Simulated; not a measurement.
**Where W_Si puts its levels in the gap of SiC (P6_3mc)**

Aim: at which Fermi levels does W_Si in SiC (P6_3mc) change its charge? The model is a cell of 108 host atoms with 1 Si taken out and 1 W put in.

Method: place-levels on r2SCAN runs: charge-transition levels and formation energies with image-charge correction and potential alignment at the atomic sites; PAW set soft_1.

Experimental background.

For SiC, 6H (bulk crystal, literature), “Charge spill-out and work function of few-layer graphene on SiC(0001)” (2018, arxiv:1806.04908) quotes earlier work: band gap (indirect gap, experimental literature value) 3.03 eV [Literature value cited in passing in the theory part; temperature and measurement method …].

This is a report of a sequence of runs, with most program output left out.

## Step 1: Starting point

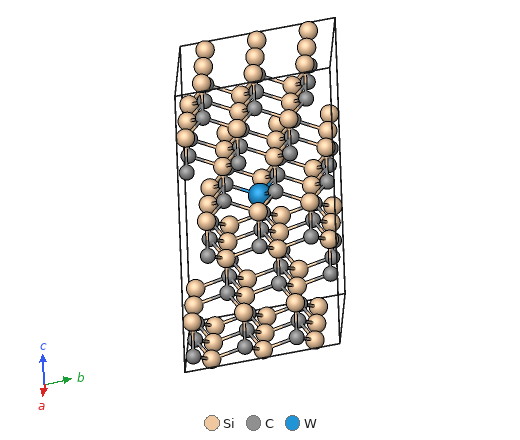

Start, viewed slightly off an axis; silicon light orange, carbon grey, tungsten blue. Some periodic images of atoms are drawn too.

The cell holds 108 atoms: 53 Si, 54 C and 1 W. Its edges and angles: a = 9.236 Å, b = 9.236 Å, c = 15.108 Å, α = 90.0°, β = 90.0°, γ = 120.0°. It derives from SiC (space group P6_3mc). Nearest the centre at fractional (0.667, 0.667, 0.500): W101 at 0.00 Å, C71 at 1.89 Å, C107 at 1.89 Å, C59 at 1.89 Å, C104 at 1.89 Å, Si77 at 3.08 Å, Si53 at 3.08 Å, Si5 at 3.08 Å.

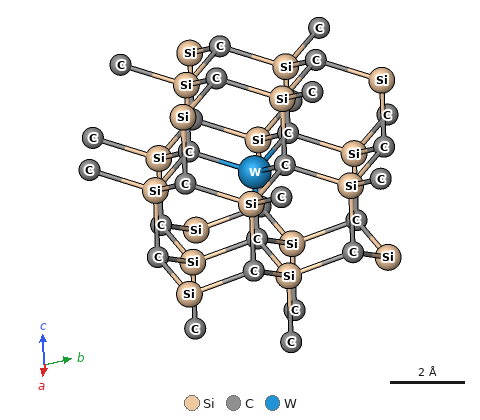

The atoms within 5 Å of the centre.

The host's dielectric constants go in as inputs: (7.09, 7.09, 7.35) for the electrons alone, (10.43, 10.43, 10.95) with the ions, computed on the host (DFPT, PBEsol, on the r2SCAN cell), and a cell off the functional's own equilibrium shifts the ionic part.

The cell's shortest repeat is 9.2 Å.

## Step 2: What was run first

Levels follow from differences of total energies between charge states, each relaxed by itself.

Each atom starts 0.05 Å or so off its site in a random direction: a symmetric start keeps its symmetry, and would miss off-centre moves and Jahn–Teller distortions. Forces are taken at one point at (¼, ¼, ¼). The cell holds 1 electron more than the neutral one, with a uniform background that keeps it neutral on the whole. The electron count is odd, so at least one spin is unpaired; this run locks the moment at 1 μB.

The sampling was tested on the host first: at the k-points planned (1x1x1 shifted 0.25 0.25 0.25) its energy lies -0.041 eV an atom from the dense-mesh value, a large miss, so this sampling is coarse for the host.

One state's input; the others differ in charge, spin, start and seed, and in occupations where the table says so.

Contents of qm1_M1.relax/input.yaml:

```yaml
crystal:
  lattice:
    - [3.07866498, 0.0, 0.0]
    - [-1.53933249, 2.66620208, 0.0]
    - [0.0, 0.0, 15.1078644]
  atoms:
    - { symbol: Si, position: [0.33333333, 0.66666667, 0.8329854] }
    - { symbol: Si, position: [0.66666667, 0.33333333, 0.3329854] }
    - { symbol: Si, position: [0.66666667, 0.33333333, 0.66650102] }
    - { symbol: Si, position: [0.33333333, 0.66666667, 0.16650102] }
    - { symbol: Si, position: [0.0, 0.0, 0.49972248] }
    - { symbol: Si, position: [0.0, 0.0, 0.99972248] }
    - { symbol: C, position: [0.0, 0.0, 0.87436694] }
    - { symbol: C, position: [0.0, 0.0, 0.37436694] }
    - { symbol: C, position: [0.33333333, 0.66666667, 0.70799668] }
    - { symbol: C, position: [0.66666667, 0.33333333, 0.20799668] }
    - { symbol: C, position: [0.66666667, 0.33333333, 0.54152848] }
    - { symbol: C, position: [0.33333333, 0.66666667, 0.04152848] }
  supercell: [3, 3, 1]
  defects: [{ substitution: { at: 100, symbol: W } }]
total_charge: -1
basis:
  ecutwfc: 500
  xc_grid: 2
hamiltonian:
  xc: r2scan
  pseudopotentials: { kind: paw, paw: { folder: soft_1 } }
kpoints:
  mp_grid: { grid: [1, 1, 1], shift: [0.25, 0.25, 0.25] }
magnetization:
  spin_polarized: true
  initial_magnetization: 1
  spin_locking: { lock_magnetization: hard }
scf:
  occupations: { method: fixed }
  max_iter: 60
output:
  forces: true
  charged_corrections:
    epsilon: [7.09, 7.09, 7.35]
    static_epsilon: [10.43, 10.43, 10.95]
relax:
  f_tol: 0.02
  max_steps: 80
  random_displacement: { amplitude: 0.05, seed: 4449 }
checkpoint:
  write: "../qm1_M1.relax.run"
  compress: false
  write_wavefunctions: true
  write_every: 100000
```

Launch:

```sh
$ dft run input.yaml --threads 4 --pin off --max-ram 15073MiB --backend cpu --events-out ev --progress --plain --runs-dir out
```

Defect states can disperse in a cell of this size, so the energy is taken again at a 2×2×2 shifted mesh, on the relaxed structure.

The run of this state that the levels use, under r2SCAN:

Contents of qm1_M1.point/input.yaml:

```yaml
crystal:
  checkpoint: "../qm1_M1.relax.run"
  host: checkpoint
total_charge: -1
basis:
  ecutwfc: 500
  xc_grid: 2
hamiltonian:
  xc: r2scan
  pseudopotentials: { kind: paw, paw: { folder: soft_1 } }
kpoints:
  mp_grid: { grid: [2, 2, 2], shift: [0.5, 0.5, 0.5] }
magnetization:
  spin_polarized: true
  initial_magnetization: 1
  spin_locking: { lock_magnetization: hard }
scf:
  occupations: { method: fermi_dirac, width: 0.01 }
  max_iter: 60
output:
  forces: true
  eigenvalues: true
  charged_corrections:
    epsilon: [7.09, 7.09, 7.35]
    static_epsilon: [10.43, 10.43, 10.95]
    defect_position: [0.666667, 0.666667, 0.499722]
  eigenstates: { localisation: true }
  populations: true
  efg: {}
checkpoint:
  read: "../qm1_M1.relax.run"
  write: "../qm1_M1.point.run"
  compress: false
  write_wavefunctions: false
  write_every: 100000
```

Relaxations under r2SCAN at one point at (¼, ¼, ¼); times on 4 threads of Arm Neoverse V1, shared host:

```
charge  moment (μB)  occupations    outcome  steps  largest displacement against the far atoms (Å)     time
    −1            1        fixed  converged      7                                            0.16  8.7 min
     0            0        fixed  converged     13                                            0.20  7.5 min
     0            2        fixed  converged      5                                            0.17    7 min
    +1            1        fixed  converged      6                                            0.12  9.6 min
```

Single points under r2SCAN at a 2×2×2 shifted mesh; times on 4 threads of Arm Neoverse V1, shared host:

```csv
charge,moment (μB),occupations,outcome,time
−1,1,fermi-dirac,converged,8.6 min
0,0,fermi-dirac,converged,4.2 min
0,2,fermi-dirac,converged,8.5 min
+1,1,fermi-dirac,converged,12 min
```

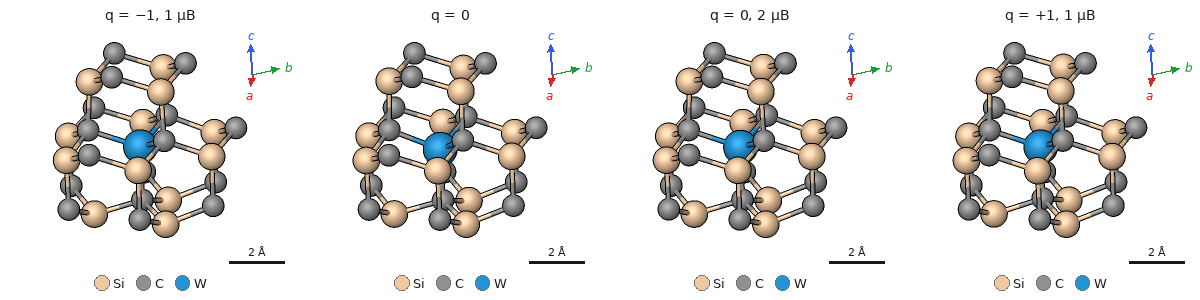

The structures near the centre after relaxation with r2SCAN, by charge.

Distances (Å) from W101 to the nearest atoms after relaxation with r2SCAN:

| charge | moment (μB) | 1. | 2. | 3. | 4. | 5. | 6. |
| --- | --- | --- | --- | --- | --- | --- | --- |
| −1 | 1 | C 2.02 | C 2.03 | C 2.03 | C 2.05 | Si 3.09 | Si 3.09 |
| 0 | 0 | C 1.99 | C 2.01 | C 2.01 | C 2.02 | Si 3.03 | Si 3.03 |
| 0 | 2 | C 2.02 | C 2.02 | C 2.02 | C 2.03 | Si 3.10 | Si 3.10 |
| +1 | 1 | C 1.98 | C 1.99 | C 1.99 | C 1.99 | Si 3.10 | Si 3.10 |

## Step 3: Placing the levels, r2SCAN

A charged cell interacts with its images and the background, and its potential has another zero than the host's. place-levels removes the first by a point-charge model, screened by the static dielectric constant since the ions have relaxed around the charge, and the second by comparing potentials at atoms far from the defect.

The host is a run of the defect-free crystal in the same cutoffs, grids and k-points, so that basis and sampling errors cancel in part in the differences. The host is run in a cell of 12 atoms on a matching mesh. Its band edges are searched through the zone by a band path, so the gap is smaller than, or equal to, that on the mesh. Chemical potentials are energies per atom of Si (diamond) and W (bcc), run with the same functional and cutoff.

Contents of levels.point.yaml:

```yaml
host:
  run: host.point.run
states: [qm1_M1.point.run, q0.point.run, q0_M2.point.run, qp1_M1.point.run]
geometry_from:
  qm1_M1.point.run: qm1_M1.relax.run
  q0.point.run: q0.relax.run
  q0_M2.point.run: q0_M2.relax.run
  qp1_M1.point.run: qp1_M1.relax.run
  host.point.run: host.relax.run
chemical_potentials:
  Si:
    energy: -639.06578
    dataset: <sha256 of the dataset>
  W:
    energy: -10398.256653
    dataset: <sha256 of the dataset>
epsilon: [7.09, 7.09, 7.35]
static_epsilon: [10.43, 10.43, 10.95]
vertical:
  - { from: qm1_M1.point.run, to: qm1_M1.point_neutral.run }
  - { from: qp1_M1.point.run, to: qp1_M1.point_neutral.run }
```

Launch:

```sh
$ dft place-levels levels.point.yaml -- --threads 4 --pin off --max-ram 15073MiB
```

It took 0.59 s on 4 threads of Arm Neoverse V1, shared host.

Levels between the charges placed, in eV above the valence top:

```
        gap (eV)  (+1/0)  (0/−1)
r2SCAN      2.37    1.32    2.42
```

Corrections by state:

| charge | moment (μB) | image terms and alignment (eV) | band filling (eV) | ε used | over the lowest of its charge, as the program ranks them, band filling apart (eV) |
| --- | --- | --- | --- | --- | --- |
| +1 | 1.0 | 0.348 | - | principal values (10.43, 10.43, 10.95) | 0.000 |
| 0 | 2.0 | 0.000 | - | - | 0.000 |
| −1 | 1.0 | -0.073 | -0.189 | principal values (10.43, 10.43, 10.95) | 0.000 |
| 0 | 0.0 | 0.000 | - | - | 0.661 |

The charged structures listed were also run neutral, and place-levels reads from each pair, by the potential or the spins, how wide the charge is by which they differ; that can be the carrier of either run.

```csv
charge,rms radius (Å),spread where it is widest against the cell (Å),wide from (Å),reading
+1,2.1,1.16,1.39,narrow
−1,3.8,1.93,1.39,wide
```

The neutral runs of these pairs need not share the spin of the lowest neutral state, and very wide values only mean spread over the cell.

From the program's caveats on the states, each cut to its opening words:

- charge +1 (1 μB), 0 (2 μB), −1 (1 μB): flagged: stability check not made
- charge −1 (1 μB): it parts from the run at its places by a charge that spreads by about 1.9 Å along one vector (1.4 Å or more is wide), by its potential at epsilon [7.09, 7.09, [...]
- charge −1 (1 μB): a band-filling correction moves a carrier to the host's band edge, which changes its energy by -0.189 eV
- charge −1 (1 μB): the host's ions (past the first shell or, of a walk that freed a part, those that it held) aren't shown at rest: they stand up to 0.033 Å off their sites, 1.09 [...]
- charge −1 (1 μB): its moments are held at its close (magnetization.spin_locking), by a field of 0.025 eV a Bohr magneton, and its energy and levels are of the state that this [...]
- charge 0: its sublattices stand up to 0.0150 Å off the host's, which by the two runs' forces adds about +0.01 eV to its energy against the host's, and moves the band [...]

The host's formation energy from the elements is -0.356 eV per atom; it sets how far the chemical potentials can move.

Limit set by the element alone; other compounds of these elements are not counted. Chemical potentials from the elements' reference states: C 0.00 eV, Si -0.71 eV, W 0.00 eV. Formation energy by charge state (C-rich; gap 2.37 eV):

| charge | at valence top (eV) | at conduction bottom (eV) | correction included (eV) |
| --- | --- | --- | --- |
| +1 | 2.59 | 4.95 | 0.35 |
| 0 | 3.90 | 3.90 | 0.00 |
| −1 | 6.33 | 3.96 | -0.26 |

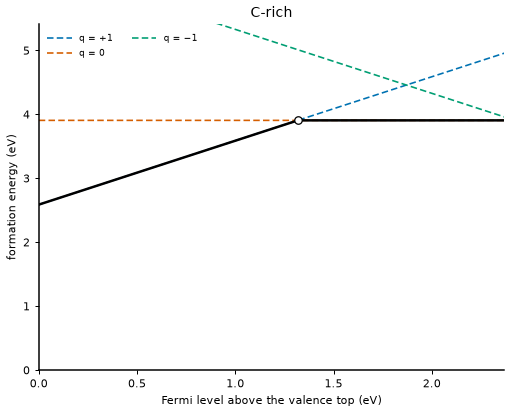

Formation energy against Fermi level; the thick line follows the lowest charge state and circles mark the transition levels.

Limit set by the element alone; other compounds of these elements are not counted. Chemical potentials from the elements' reference states: Si 0.00 eV, C -0.71 eV, W 0.00 eV. Formation energies (Si-rich), with the Fermi level at the valence top and at the conduction bottom (gap 2.37 eV):

```csv
charge,at valence top (eV),at conduction bottom (eV),correction included (eV)
+1,3.30,5.67,0.35
0,4.62,4.62,0.00
−1,7.04,4.67,-0.26
```

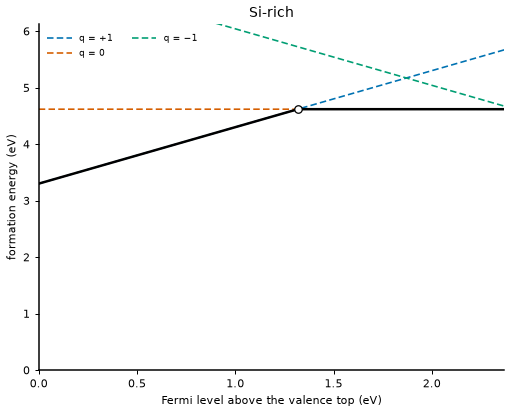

Formation energy against Fermi level; the thick line follows the lowest charge state and circles mark the transition levels.

Charge transition levels, in eV, zero at the valence-band top of the host:

```
      conduction bottom  valence top
W_Si               2.37         0.00
```

```csv
,level,energy (eV)
W_Si,(+1/0),1.32
W_Si,(0/−1),2.42
```

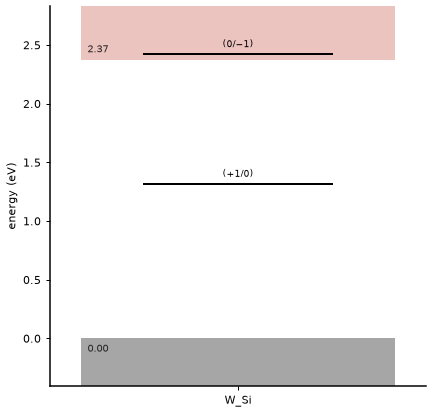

Charge transition levels. Shaded: valence and conduction bands.

## Step 4: The same at the relaxations' own k-points

The relaxations' own energies give the levels at their sampling, for comparison.

Contents of levels.relax_mesh.yaml:

```yaml
host:
  run: host.relax.run
states: [qm1_M1.relax.run, q0.relax.run, q0_M2.relax.run, qp1_M1.relax.run]
chemical_potentials:
  Si:
    energy: -639.06578
    dataset: <sha256 of the dataset>
  W:
    energy: -10398.256653
    dataset: <sha256 of the dataset>
```

Launch:

```sh
$ dft place-levels levels.relax_mesh.yaml -- --threads 4 --pin off --max-ram 15073MiB
```

Wall time 0.2 s (4 threads).

Levels between neighbouring charges, in eV above the valence top:

```csv
,gap (eV),(+1/0),(0/−1)
"one point at (¼, ¼, ¼)",2.38,1.48,2.43
a 2×2×2 shifted mesh,2.37,1.32,2.42
```

Going from one point at (¼, ¼, ¼) to a 2×2×2 shifted mesh moves the levels that carry no band-filling term by up to 0.16 eV and formation energies against the elements by up to 0.44 eV; band-filling terms, which differ between samplings, are in these energies.

## Step 5: Summary of results

```json
{
 "gap of the host": "2.37 eV (r2SCAN)",
 "level (plus 1/0)": "1.32 eV above the valence top",
 "level (0/minus 1)": "2.42 eV above the valence top, past the conduction bottom (2.61 eV above the valence top without the band-filling term)",
 "lowest of the charges placed, just above the valence top (0.02 eV)": "+1",
 "lowest of the charges placed, just below the conduction bottom (0.02 eV)": "0",
 "lowest formation energy at mid-gap of the charges run, C-rich": "3.77 eV",
 "lowest formation energy at mid-gap of the charges run, Si-rich": "4.48 eV"
}
```

Of the charges placed (−1, 0 and +1), the lowest changes at 1.32 eV (+1/0) above the valence top, in a gap of 2.37 eV. Charges above +1 were not placed, so these runs say nothing of levels that involve them. States placed: +1 at 1 μB; 0 at 2 μB and 0 μB; −1 at 1 μB. Other spin states or structures, where not listed, weren't placed. The program finds carriers beyond a band edge of the host and adds a band-filling term at charge −1 (-0.19 eV); steps to such a charge show no bound level, and a defect level inside a band would be read the same way. W is taken at its element; compounds, which aren't counted here, bound the chemical potentials and would shift these formation energies. Going from one point at (¼, ¼, ¼) to a 2×2×2 shifted mesh moves the levels that carry no band-filling term by up to 0.16 eV and formation energies against the elements by up to 0.44 eV; band-filling terms, which differ between samplings, are in these energies. What this leaves open: r2SCAN makes the gap too small and tends to spread out bound carriers; spin–orbit coupling, which can matter with heavy atoms, is left out; force components of up to 0.73 eV/Å remain in a run at the final settings.

Computed beside measured:

| quantity | measured | r2SCAN |
| --- | --- | --- |
| band gap (least gap of the host) (eV) | 3.03 | 2.37 (-0.66 eV) |

Measured values from arxiv:1806.04908 (2018).

How well it matches: The band gap is off by -0.66 eV: a clear miss. Local and semilocal functionals usually give gaps below the measured ones. Zero-point and thermal motion shift the measured gap.

[Logs are printed without paths, hosts, clocks, repeated set-up lines and the standing remarks that a program may print on its own settings, such as how far it seeks lower states.]

[Hosts, paths, dates, database ids (printed as entryN), source tags and the programs' standing remarks are cut or masked in the printed files.]

[Where a table of states has a column of steps, it counts the stored structures, which are thinned; the runs took as many ionic steps or more.]

[A defect's name tells the site on which it was built; relaxed atoms can leave that site.]

[For some hosts the program warned that the k-mesh of the response run may be too coarse for force constants and the static dielectric constant; such warnings are not shown here.]
